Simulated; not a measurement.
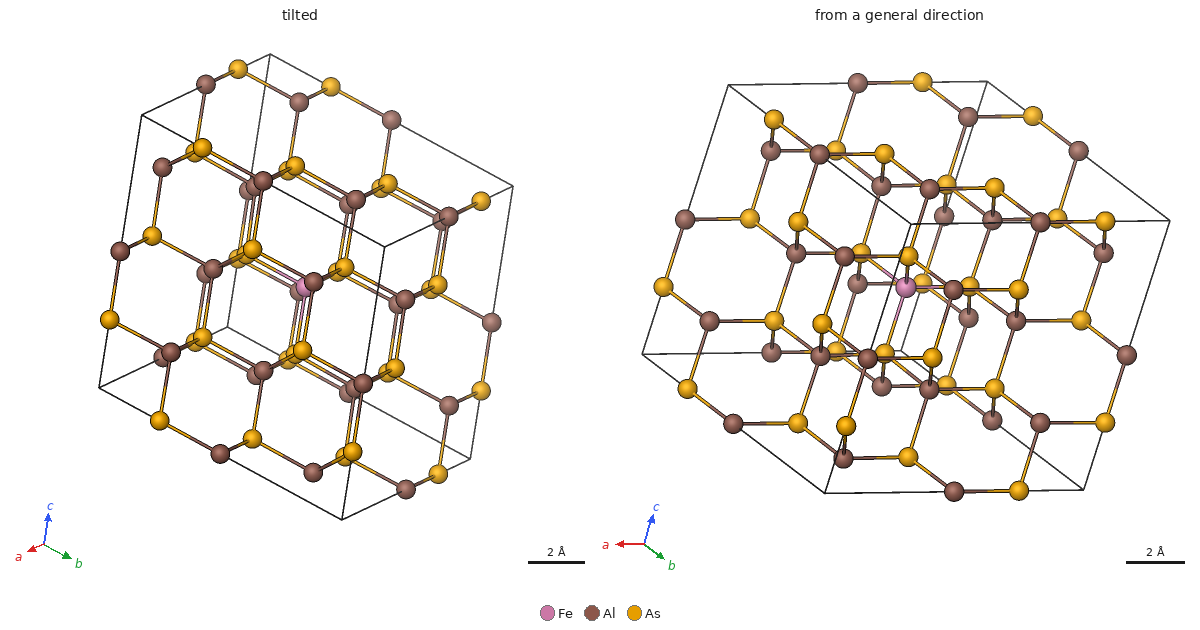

A ball-and-stick rendering, viewed slightly off an axis and from a general direction. The box is the supercell; atoms on or close to its faces, edges and corners are drawn wherever they repeat. The host is AlAs, in a cell of 32 sites, and the cell carries a charge of -1.

### Name the defect and give its surroundings.

Iron on an aluminium site (a substitutional impurity). It is bonded to four As in a tetrahedral arrangement at about 2.4 Å.

Method: DFT PBE, scalar-relativistic, plane waves, PAW; 420 eV cutoff, 2×2×2 k-points, Gaussian smearing of 0.01 eV, collinear spins.

### Does the calculation give a net moment?

Yes, 4.0 μB in the cell.

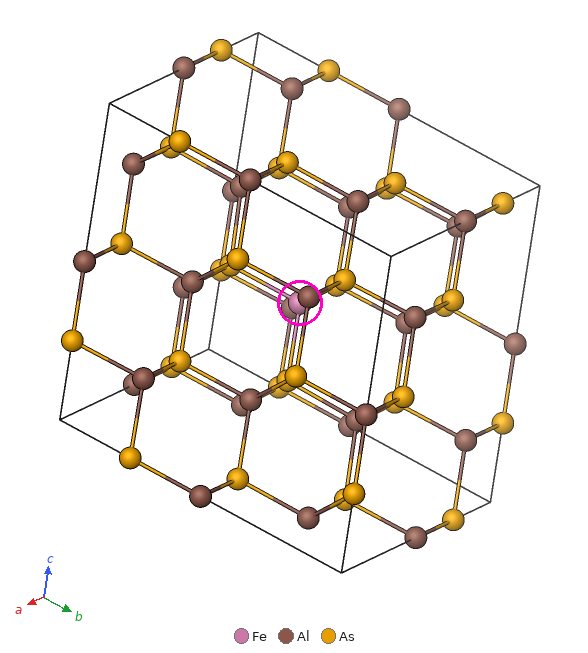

The same cell with a ring at the defect's site.

The atoms were relaxed in the host's cell with the program, DFT PBE, scalar-relativistic, plane waves, PAW.

A run of the PBE relaxation behind this (32 atoms in its input) took 34 s of wall time on 4 threads of AMD EPYC 9R14 (Zen 4), with a peak memory of 2.9 GiB. The machine was shared, and the program was a development build.
